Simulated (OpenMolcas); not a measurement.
**Mg: CASSCF and CASPT2 terms and fine-structure levels**

Wanted: the level scheme of Mg from active-space wave functions, then second-order correlation under several settings.

Method: state-averaged CASSCF and CASPT2, spin-orbit coupling by RASSI with atomic mean-field integrals. Code: OpenMolcas 26.06.

## (1) Starting point

| Item | Value |
| --- | --- |
| Species | Mg (magnesium, Z = 12, 12 electrons) |
| Basis | ANO-L-VDZP [4s3p1d], 18 functions |
| Scalar Hamiltonian | non-relativistic, point nucleus |
| Inactive shells | 1s 2s 2p |
| Active space | 2 electrons in 4 orbitals (3s 3p) |
| Some configurations of this space | 3p², 3s 3p, 3s² |
| Orbitals | optimised for each spin and parity, averaged over the low roots |

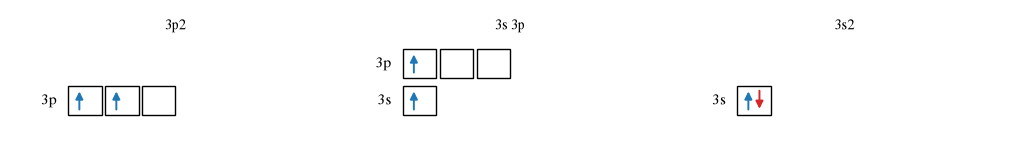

Occupation of the outer shells (arrows by Hund's rule).

The work runs as a chain of OpenMolcas steps in one folder; each step below is one input file. Labels, J, g values, rates, χT and fits are worked out afterwards by a script from the matrices that RASSI stores.

## (2) One- and two-electron integrals

Input file a.inp:

```
&GATEWAY
Coord
1

Mg 0.0 0.0 0.0
Basis=ANO-L-VDZP
Group=XYZ
NoMove
AngMom=0.0 0.0 0.0
AMFI
&SEWARD
```

Run with:

```sh
> OMP_NUM_THREADS=1 MOLCAS_MEM=2252 MOLCAS_PROJECT=a pymolcas a.inp > a.log
```

Output:

```text
Basis set label: MG.ANO-L...4S3P1D.

      Electronic valence basis set:
      ------------------
      Associated Effective Charge  12.000000 au
      Associated Actual Charge     12.000000 au
      Nuclear Model: Point charge

      Shell  nPrim  nBasis  Cartesian Spherical Contaminant
         s      17       4        X
         p      12       3        X
         d       5       1                 X
                  Atomic mean-field integrals
```

## (3) CASSCF: triplets of even parity, 3 roots

Input file a.inp:

```
&RASSCF
FileOrb=start.orb
Symmetry=1
Spin=3
nActEl=2 0 0
Inactive=2 3
Ras2=1 3
CIRoot=3 3 1
SDav=3
CIMx=300
Iter=120 100
PrWF=0.3
OrbListing=Nothing
MaxOrb=0
Atom
>>> COPY $Project.JobIph JOB001
```

start.orb holds the contracted functions of the basis, ordered by shell, or the orbitals of the step before.

Output (excerpt; [...] marks lines left out):

```text
[...]
      Number of active orbitals                  4
[...]
      Spin quantum number                      1.0
[...]
      Active orbitals                            1   3
[...]
      Number of CSFs                             3
      Number of root(s) required                 3
[...]
 ###    WARNING: Problems in orbital optimization.                           ###
 ###                                                                         ###
 ###                                                                         ###
[...]
      Convergence after  4 iterations
[...]
      Natural orbitals and occupation numbers for root  1
      sym 1:   0.000000
      sym 2:   1.000000   1.000000   0.000000
      Natural orbitals and occupation numbers for root  2
      sym 1:   0.000000
      sym 2:   1.000000   0.000000   1.000000
      Natural orbitals and occupation numbers for root  3
      sym 1:   0.000000
      sym 2:   0.000000   1.000000   1.000000
::    RASSCF root number  1 Total energy:   -199.38326299
::    RASSCF root number  2 Total energy:   -199.38326299
::    RASSCF root number  3 Total energy:   -199.38326299
```

The warning on the orbital optimisation comes with active orbitals that are nearly full or empty in all roots, whose rotations are then almost redundant.

## (4) Reference wave functions, singlets of even parity, 1 root

Input file a.inp:

```
&RASSCF
FileOrb=start.orb
Symmetry=1
Spin=1
nActEl=2 0 0
Inactive=2 3
Ras2=1 3
CIRoot=1 1 1
SDav=7
CIMx=300
Iter=120 100
PrWF=0.3
OrbListing=Nothing
MaxOrb=0
Atom
>>> COPY $Project.JobIph JOB002
```

Output:

```text
Wave function specifications:
      -----------------------------

      Number of closed shell electrons          10
      Number of electrons in active shells       2
      Max number of holes in RAS1 space          0
      Max nr of electrons in RAS3 space          0
      Number of inactive orbitals                5
      Number of active orbitals                  4
      Number of secondary orbitals               9
      Spin quantum number                      0.0
      State symmetry                             1
Orbital specifications:
      -----------------------

      Symmetry species                           1   2
                                                ag  au
      Frozen orbitals                            0   0
      Inactive orbitals                          2   3
      Active orbitals                            1   3
      RAS1 orbitals                              0   0
      RAS2 orbitals                              1   3
      RAS3 orbitals                              0   0
      Secondary orbitals                         6   3
      Deleted orbitals                           0   0
      Number of basis functions                  9   9
      Number of CSFs                             7
      Number of root(s) required                 1
      Iter CI   SX   CI       RASSCF       Energy    max ROT     max BLB   max BLB  Level Ln srch  Step   QN
          iter iter root      energy       change     param      element    value   shift minimum  type update
 Nr of preliminary CI iterations:   1
        1   1    4    1  -199.63735971    0.00E+00   1.80E-01*   3   4 1 -3.41E-02*  0.09   0.00    SX    NO
        2   1    4    1  -199.64454202   -7.18E-03* -5.92E-02    4   7 2  2.61E-03*  0.10   0.00    SX    NO
        3   1    4    1  -199.64519745   -6.55E-04* -2.52E-02    3   4 1  2.35E-03*  0.10   0.00    SX    NO
        4   1    4    1  -199.64532851   -1.31E-04*  1.21E-02    3   4 1  1.72E-03*  0.10   0.00    SX    NO
        5   1    4    1  -199.64536129   -3.28E-05*  1.21E-02    3   4 1  9.82E-04*  0.10   2.05    LS   YES
        6   1    4    1  -199.64537286   -1.16E-05*  3.20E-04    3   4 1  2.28E-04*  0.10   1.04    QN   YES
        7   1    3    1  -199.64537295   -9.07E-08* -6.55E-05    3   4 1  4.56E-05   0.10   1.20    QN   YES
        8   1    2    1  -199.64537295   -3.97E-09  -1.01E-05    3   4 1  6.85E-07   0.10   1.02    QN   YES
      Convergence after  8 iterations
        9   1    2    1  -199.64537295   -8.61E-12  -1.01E-05    3   7 2 -1.31E-07   0.10   1.02    QN   YES
      Natural orbitals and occupation numbers for root  1
      sym 1:   1.849144
      sym 2:   0.050285   0.050285   0.050285
::    RASSCF root number  1 Total energy:   -199.64537295
```

## (5) Reference wave functions, triplets of odd parity, 3 roots

Input file a.inp:

```
&RASSCF
FileOrb=start.orb
Symmetry=2
Spin=3
nActEl=2 0 0
Inactive=2 3
Ras2=1 3
CIRoot=3 3 1
SDav=3
CIMx=300
Iter=120 100
PrWF=0.3
OrbListing=Nothing
MaxOrb=0
Atom
>>> COPY $Project.JobIph JOB003
```

Run with:

```sh
> OMP_NUM_THREADS=1 MOLCAS_MEM=2252 MOLCAS_PROJECT=a pymolcas a.inp > a.log
```

Output:

```text
Wave function specifications:
      -----------------------------

      Number of closed shell electrons          10
      Number of electrons in active shells       2
      Max number of holes in RAS1 space          0
      Max nr of electrons in RAS3 space          0
      Number of inactive orbitals                5
      Number of active orbitals                  4
      Number of secondary orbitals               9
      Spin quantum number                      1.0
      State symmetry                             2
Orbital specifications:
      -----------------------

      Symmetry species                           1   2
                                                ag  au
      Frozen orbitals                            0   0
      Inactive orbitals                          2   3
      Active orbitals                            1   3
      RAS1 orbitals                              0   0
      RAS2 orbitals                              1   3
      RAS3 orbitals                              0   0
      Secondary orbitals                         6   3
      Deleted orbitals                           0   0
      Number of basis functions                  9   9
      Number of CSFs                             3
      Number of root(s) required                 3
      Iter CI   SX   CI       RASSCF       Energy    max ROT     max BLB   max BLB  Level Ln srch  Step   QN
          iter iter root      energy       change     param      element    value   shift minimum  type update
 Nr of preliminary CI iterations:   1
        1   1    2    0  -199.54596667    0.00E+00   3.81E-06    2   4 1 -4.16E-06   0.29   0.00    SX    NO
        2   1    2    0  -199.54596667   -3.68E-11   1.89E-06    3   4 1 -1.25E-06   0.29   0.00    SX    NO
        3   1    2    0  -199.54596667   -4.83E-12   9.78E-07    3   4 1 -6.48E-07   0.29   0.00    SX    NO
        4   1    2    0  -199.54596667   -1.11E-12   5.16E-07    3   4 1 -3.42E-07   0.29   0.00    SX    NO
      Convergence after  4 iterations
        5   1    2    0  -199.54596667   -4.55E-13   5.16E-07    3   4 1 -1.82E-07   0.29   0.00    SX    NO
      Natural orbitals and occupation numbers for root  1
      sym 1:   1.000000
      sym 2:   1.000000   0.000000   0.000000
      Natural orbitals and occupation numbers for root  2
      sym 1:   1.000000
      sym 2:   0.000000   1.000000   0.000000
      Natural orbitals and occupation numbers for root  3
      sym 1:   1.000000
      sym 2:   0.000000   0.000000   1.000000
::    RASSCF root number  1 Total energy:   -199.54596667
::    RASSCF root number  2 Total energy:   -199.54596667
::    RASSCF root number  3 Total energy:   -199.54596667
```

## (6) Reference wave functions, singlets of odd parity, 3 roots

Changes to a.inp since step 5:

```diff
@@ -3,3 +3,3 @@
 Symmetry=2
-Spin=3
+Spin=1
 nActEl=2 0 0
@@ -15,2 +15,2 @@
 Atom
->>> COPY $Project.JobIph JOB003
+>>> COPY $Project.JobIph JOB004
```

Output (excerpt; [...] marks lines left out):

```text
[...]
      Number of active orbitals                  4
[...]
      Spin quantum number                      0.0
[...]
      Active orbitals                            1   3
[...]
      Number of CSFs                             3
      Number of root(s) required                 3
[...]
      Convergence after 11 iterations
[...]
      Natural orbitals and occupation numbers for root  1
      sym 1:   1.000000
      sym 2:   1.000000   0.000000   0.000000
      Natural orbitals and occupation numbers for root  2
      sym 1:   1.000000
      sym 2:   0.000000   1.000000   0.000000
      Natural orbitals and occupation numbers for root  3
      sym 1:   1.000000
      sym 2:   0.000000   0.000000   1.000000
::    RASSCF root number  1 Total energy:   -199.46301417
::    RASSCF root number  2 Total energy:   -199.46301417
::    RASSCF root number  3 Total energy:   -199.46301417
```

## (7) State interaction with spin-orbit coupling

Input file a.inp:

```
&RASSI
NrOfJobIphs=3 1 3 3
1
1 2 3
1 2 3
IphNames
JOB002
JOB003
JOB004
EJob
SpinOrbit
DIPRint=1.0
SOCoupling=1000.0
Subsets=2
MEES
Property=10
'ANGMOM' 1 'ANGMOM' 2 'ANGMOM' 3 'MLTPL  1' 1 'MLTPL  1' 2 'MLTPL  1' 3
'AMFI' 1 'AMFI' 2 'AMFI' 3 'MLTPL  2' 6
SOProperty=3
'ANGMOM' 1 'ANGMOM' 2 'ANGMOM' 3
```

Output (excerpt; [...] marks lines left out):

```text
SPIN-FREE ENERGIES:
  (Shifted by EMIN (a.u.) =       -199.6453729510)
 SF State       Relative EMIN(au)   Rel lowest level(eV)    D:o, cm**(-1)      L_eff
     1             0.0000000000        0.0000000000              0.0000         0.0
     2             0.0994062830        2.7049827616          21817.1573         1.0
     3             0.0994062830        2.7049827616          21817.1573         1.0
     4             0.0994062830        2.7049827616          21817.1573         1.0
     5             0.1823587770        4.9622351152          40023.1253         1.0
     6             0.1823587770        4.9622351152          40023.1253         1.0
     7             0.1823587770        4.9622351152          40023.1253         1.0
     Dipole printing threshold changed to   1.00000000E+00
[...]
Eigenvalues of complex Hamiltonian:
   -----------------------------------
  (Shifted by EMIN (a.u.) =       -199.6453729510)
 SO State       Relative EMIN(au)   Rel lowest level(eV)    D:o, cm**(-1)     J-value
     1             0.0000000000        0.0000000000              0.0000         0.0
     2             0.0992699220        2.7012721888          21787.2295         0.0
     3             0.0993380766        2.7031267718          21802.1877         0.6
     4             0.0993380766        2.7031267718          21802.1877         0.6
     5             0.0993380766        2.7031267718          21802.1877         1.0
     6             0.0994744635        2.7068380481          21832.1212         1.8
     7             0.0994744635        2.7068380481          21832.1212         2.0
     8             0.0994744635        2.7068380481          21832.1212         1.8
     9             0.0994744635        2.7068380481          21832.1212         1.0
    10             0.0994744635        2.7068380481          21832.1212         1.0
    11             0.1823588028        4.9622358186          40023.1310         0.9
[...]
```

These steps took 9.8 s in all on 1 thread of Arm Neoverse V1, shared host.

The roots that group into whole terms:

```csv
configuration,term,E (cm⁻¹)
3s²,¹S,0.0
3s 3p,³P°,21817
3s 3p,¹P°,40023
```

Fine-structure levels, from the RASSI matrices grouped by J:

| Configuration | Term | J | E (cm⁻¹) | g | Leading % |
| --- | --- | --- | --- | --- | --- |
| 3s² | ¹S | 0 | 0.0 |  | 100 |
| 3s 3p | ³P° | 0 | 21787 |  | 100 |
| 3s 3p | ³P° | 1 | 21802 | 1.501 | 100 |
| 3s 3p | ³P° | 2 | 21832 | 1.501 | 100 |
| 3s 3p | ¹P° | 1 | 40023 | 1.000 | 100 |

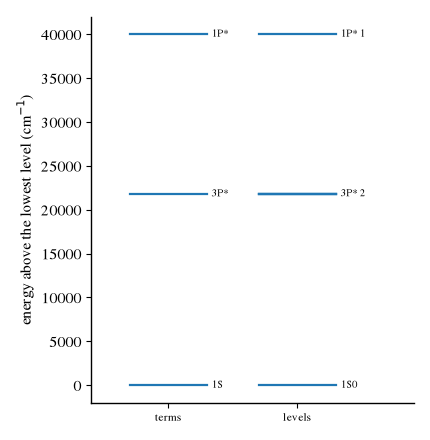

Terms (left) and the levels that spin-orbit coupling splits them into (right).

Orbitals of the lowest block:

```csv
shell,space,energy (hartree),mean occupation,⟨r²⟩ (bohr²)
1s,inactive,-49.0215,2.000,0.0230
2s,inactive,-3.7598,2.000,0.570
2p,inactive,-2.2750,6.000,0.597
3s,RAS2,,1.849,12.0
3p,RAS2,,0.151,12.1
```

## (8) CASPT2: IPEA 0.3, sigma2 regulariser 0.3 (closed shells correlated: 1s 2s 2p)

Input file a.inp:

```
>>> COPY JOB002 $Project.JobIph
&CASPT2
Multistate=1 1
Frozen=0 0
IPEA=0.3
Sig2=0.3
MaxIter=60
WThr=0.0 0.3 0.05
PrWF=0.5
NoMix
>>> COPY JOB003 $Project.JobIph
&CASPT2
Multistate=3 1 2 3
Frozen=0 0
IPEA=0.3
Sig2=0.3
MaxIter=60
WThr=0.0 0.3 0.05
PrWF=0.5
NoMix
>>> COPY JOB004 $Project.JobIph
&CASPT2
Multistate=3 1 2 3
Frozen=0 0
IPEA=0.3
Sig2=0.3
MaxIter=60
WThr=0.0 0.3 0.05
PrWF=0.5
NoMix
```

Run with:

```sh
> OMP_NUM_THREADS=1 MOLCAS_MEM=2252 MOLCAS_PROJECT=a pymolcas a.inp > a.log
```

Output:

```text
Orbital specifications:
      -----------------------

      Symmetry species                           1   2
                                                ag  au
      Frozen orbitals                            0   0
      Inactive orbitals                          2   3
      Active orbitals                            1   3
      Secondary orbitals                         6   3
      Deleted orbitals                           0   0
      Number of basis functions                  9   9
Type of calculation                        SS-CASPT2
      Fock operator                              state-specific
      IPEA shift                                 0.30
      Real shift                                 0.00
      Imaginary shift                            0.00
      Sigma^2 regularizer                        0.30
      The input orbitals will be transformed to quasi-canonical
Reference energy:        -199.6453729510
      E2 (Non-variational):      -0.0051150720
      Shift correction:          -0.0000000459
      E2 (Variational):          -0.0051151179
      Total energy:            -199.6504880690
      Residual norm:              0.0000000566
      Reference weight:           0.99789
      Contributions to the CASPT2 correlation energy
      Active & Virtual Only:         -0.0013022886
      One Inactive Excited:          -0.0010767853
      Two Inactive Excited:          -0.0027359981
::    CASPT2 Root  1     Total energy:   -199.65048807
Orbital specifications:
      -----------------------

      Symmetry species                           1   2
                                                ag  au
      Frozen orbitals                            0   0
      Inactive orbitals                          2   3
      Active orbitals                            1   3
      Secondary orbitals                         6   3
      Deleted orbitals                           0   0
      Number of basis functions                  9   9
Type of calculation                        MS-CASPT2
      Fock operator                              state-specific
      IPEA shift                                 0.30
      Real shift                                 0.00
      Imaginary shift                            0.00
      Sigma^2 regularizer                        0.30
      The input orbitals will be transformed to quasi-canonical
Reference energy:        -199.5459666681
      E2 (Non-variational):      -0.0067957687
      Shift correction:          -0.0000245515
      E2 (Variational):          -0.0068203202
      Total energy:            -199.5527869882
      Residual norm:              0.0000001164
      Reference weight:           0.99491
      Contributions to the CASPT2 correlation energy
      Active & Virtual Only:         -0.0032946080
      One Inactive Excited:          -0.0008597245
      Two Inactive Excited:          -0.0026414362
Reference energy:        -199.5459666681
      E2 (Non-variational):      -0.0067957687
      Shift correction:          -0.0000245515
      E2 (Variational):          -0.0068203202
      Total energy:            -199.5527869882
      Residual norm:              0.0000001164
      Reference weight:           0.99491
      Contributions to the CASPT2 correlation energy
      Active & Virtual Only:         -0.0032946080
      One Inactive Excited:          -0.0008597245
      Two Inactive Excited:          -0.0026414362
::    CASPT2 Root  1     Total energy:   -199.55278699
::    CASPT2 Root  2     Total energy:   -199.55278699
::    CASPT2 Root  3     Total energy:   -199.55278699
::    MS-CASPT2 Root  1     Total energy:   -199.55278699
::    MS-CASPT2 Root  2     Total energy:   -199.55278699
::    MS-CASPT2 Root  3     Total energy:   -199.55278699
Orbital specifications:
      -----------------------

      Symmetry species                           1   2
                                                ag  au
      Frozen orbitals                            0   0
      Inactive orbitals                          2   3
      Active orbitals                            1   3
      Secondary orbitals                         6   3
      Deleted orbitals                           0   0
      Number of basis functions                  9   9
Type of calculation                        MS-CASPT2
      Fock operator                              state-specific
      IPEA shift                                 0.30
      Real shift                                 0.00
      Imaginary shift                            0.00
      Sigma^2 regularizer                        0.30
      The input orbitals will be transformed to quasi-canonical
Reference energy:        -199.4630141741
      E2 (Non-variational):      -0.0150394497
      Shift correction:          -0.0001155165
      E2 (Variational):          -0.0151549662
      Total energy:            -199.4781691403
      Residual norm:              0.0000004123
      Reference weight:           0.98367
      Contributions to the CASPT2 correlation energy
      Active & Virtual Only:         -0.0112843854
      One Inactive Excited:          -0.0009901570
      Two Inactive Excited:          -0.0027649073
Reference energy:        -199.4630141741
      E2 (Non-variational):      -0.0150394497
      Shift correction:          -0.0001155165
      E2 (Variational):          -0.0151549662
      Total energy:            -199.4781691403
      Residual norm:              0.0000004123
      Reference weight:           0.98367
      Contributions to the CASPT2 correlation energy
      Active & Virtual Only:         -0.0112843854
      One Inactive Excited:          -0.0009901570
      Two Inactive Excited:          -0.0027649073
::    CASPT2 Root  1     Total energy:   -199.47816914
::    CASPT2 Root  2     Total energy:   -199.47816914
::    CASPT2 Root  3     Total energy:   -199.47816914
::    MS-CASPT2 Root  1     Total energy:   -199.47816914
::    MS-CASPT2 Root  2     Total energy:   -199.47816914
::    MS-CASPT2 Root  3     Total energy:   -199.47816914
```

This run took 1.2 s in all on 1 thread of Arm Neoverse V1, shared host.

SS-CASPT2: lowest energy less the reference's lowest, -0.0051 hartree; reference weights 0.984 to 0.998. These are the single-state energies of the run (the lines without MS-).

Levels with spin-orbit coupling, from the RASSI matrix with the averaged CASPT2 term energies on its diagonal:

```
Configuration  Term  J  E (cm⁻¹)  Leading %
          3s²    ¹S  0       0.0        100
        3s 3p   ³P°  0     21410        100
        3s 3p   ³P°  1     21430        100
        3s 3p   ³P°  2     21460        100
        3s 3p   ¹P°  1     37820        100
```

[end of part 1 of 2]
